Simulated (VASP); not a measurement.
**Ge3Pd: a failed or faulty run and its cure**

System: Ge3Pd (4 atoms in the cell).
Method of run A: Kohn-Sham DFT of a periodic cell, PBE, VASP PAW PBE potentials, recommended (VASP 6.6.1).

The structure derives from a Materials Project entry. The run did not end well. 

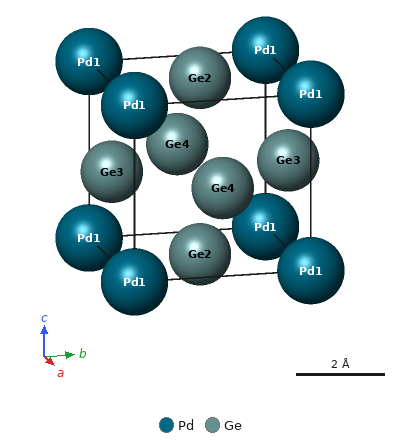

Fig. 1: The input geometry (spheres-only view of the cell of the calculation, seen slightly off an axis; atoms are numbered from 1 in the order of the input).

**INCAR, run A**
```
SYSTEM = Ge3Pd
PREC = Accurate
ENCUT = 520
EDIFF = 1E-6
ISMEAR = 0
SIGMA = 0.02
LREAL = .False.
LASPH = .True.
NELM = 100
ALGO = Normal
ISIF = 2
LWAVE = .False.
LCHARG = .False.
GGA = PE
NBANDS = 34
ISYM = 3
```

**KPOINTS, run A**
```
Automatic mesh
0
Gamma
  5 5 5
  0 0 0
```

**POSCAR, run A**
```
Ge3Pd
1.0
    4.1420230000      0.0000000000      0.0000000000
    0.0000000000      4.1420230000      0.0000000000
    0.0000000000      0.0000000000      4.1420230000
Pd Ge
1 3
Direct
    0.0000000000      0.0000000000      0.0000000000
    0.5000000000      0.5000000000      0.0000000000
    0.5000000000      0.0000000000      0.5000000000
    0.0000000000      0.5000000000      0.5000000000
```

Command:
```bash
cat potpaw_PBE.64/Pd/POTCAR potpaw_PBE.64/Ge_d/POTCAR > POTCAR
mpirun -np 1 vasp_std > vasp.out
```

Hardware: 1 thread of AMD EPYC (Zen 3), 200 GiB of memory available, shared host.

**OSZICAR and lines of OUTCAR (run A)**
```
N       E                     dE             d eps       ncg     rms          rms(c)
DAV:   1     0.444000467861E+03    0.44400E+03   -0.24554E+04   870   0.409E+03
DAV:   2     0.566218331265E+02   -0.38738E+03   -0.37403E+03   680   0.806E+02
DAV:   3    -0.149665127235E+02   -0.71588E+02   -0.70175E+02   752   0.195E+02
DAV:   4    -0.185500618346E+02   -0.35835E+01   -0.35609E+01   794   0.480E+01
DAV:   5    -0.186358639937E+02   -0.85802E-01   -0.85733E-01   764   0.823E+00
[... from OUTCAR:]
   NELECT =      52.0000    total number of electrons
 number of electron      52.0000000 magnetization
  free energy    TOTEN  =       -18.55006183 eV
  energy without entropy =      -18.54922926  energy(sigma->0) =      -18.54964555
roperly         |
|     initialised                                                             |
|                                                                             |
|     If you are not a developer, you should not encounter this problem.      |
|     Please submit a bug report.                                             |
|                                                                             |
 -----------------------------------------------------------------------------

1
```

Question: What should be changed in this input?

Answer: The run ended with an error.

A run of the same system that converges differs from this input as follows (lines with − go, lines with + come):
```diff
-ISYM = 3
+ISYM = 2
```

**OSZICAR and lines of OUTCAR (run B)**
```
N       E                     dE             d eps       ncg     rms          rms(c)
DAV:   1     0.444000467861E+03    0.44400E+03   -0.24554E+04   870   0.409E+03
DAV:   2     0.566218331265E+02   -0.38738E+03   -0.37403E+03   680   0.806E+02
DAV:   3    -0.149665127235E+02   -0.71588E+02   -0.70175E+02   752   0.195E+02
DAV:   4    -0.185500618346E+02   -0.35835E+01   -0.35609E+01   794   0.480E+01
DAV:   5    -0.186358639937E+02   -0.85802E-01   -0.85733E-01   764   0.823E+00    0.490E+00
DAV:   6    -0.185509255207E+02    0.84938E-01   -0.47835E-01   748   0.502E+00    0.297E+00
DAV:   7    -0.185167760844E+02    0.34149E-01   -0.11058E-01   802   0.289E+00    0.176E+00
DAV:   8    -0.185041768716E+02    0.12599E-01   -0.42146E-02   780   0.129E+00    0.168E-01
DAV:   9    -0.185038281568E+02    0.34871E-03   -0.48761E-03   862   0.960E-01    0.105E-01
DAV:  10    -0.185037394570E+02    0.88700E-04   -0.61866E-04   704   0.183E-01    0.243E-02
DAV:  11    -0.185037427163E+02   -0.32593E-05   -0.60578E-05   828   0.851E-02    0.931E-03
DAV:  12    -0.185037431504E+02   -0.43410E-06   -0.75770E-06   736   0.287E-02
   1 F= -.18503743E+02 E0= -.18503327E+02  d E =-.832578E-03
[... from OUTCAR:]
  free energy    TOTEN  =       -18.50374315 eV
  energy without entropy =      -18.50291057  energy(sigma->0) =      -18.50332686
 E-fermi :   7.2321     XC(G=0): -11.7076     alpha+bet :-13.4197
  free  energy   TOTEN  =       -18.5037431504 eV
  energy  without entropy=      -18.5029105729  energy(sigma->0) =      -18.50332686
```

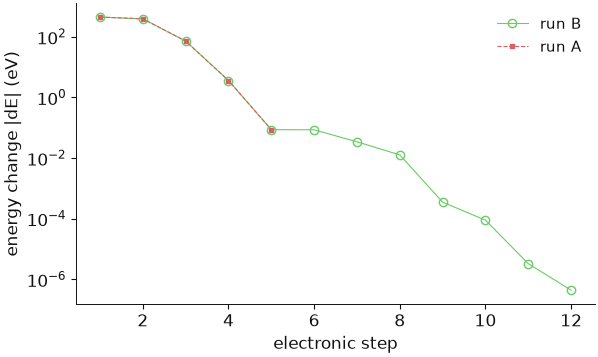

Fig. 2: Convergence of the two runs: energy change |dE| against the electronic step. Run B takes 12 steps in all, and run A stops after 5.

**The two runs side by side**

```csv
quantity,run A,run B
outcome,error,converged
free energy per atom (eV),–,−4.6259
gap on the mesh (eV),–,0.00
pressure (GPa),–,−0.28
volume per atom (Å³),–,17.77
largest force (eV/Å),–,0.000
SCF iterations,–,12
irreducible k-points,–,10
plane waves at Γ,–,1935
```

Cost: of two timed runs behind this (inputs of 4 atoms; 1 unconverged or failed), the shorter lasted 8.9 s of wall time and the longer 21 s, on one MPI rank of AMD EPYC 7R43 (Zen 3). The machines were shared with other jobs, which can slow a run.
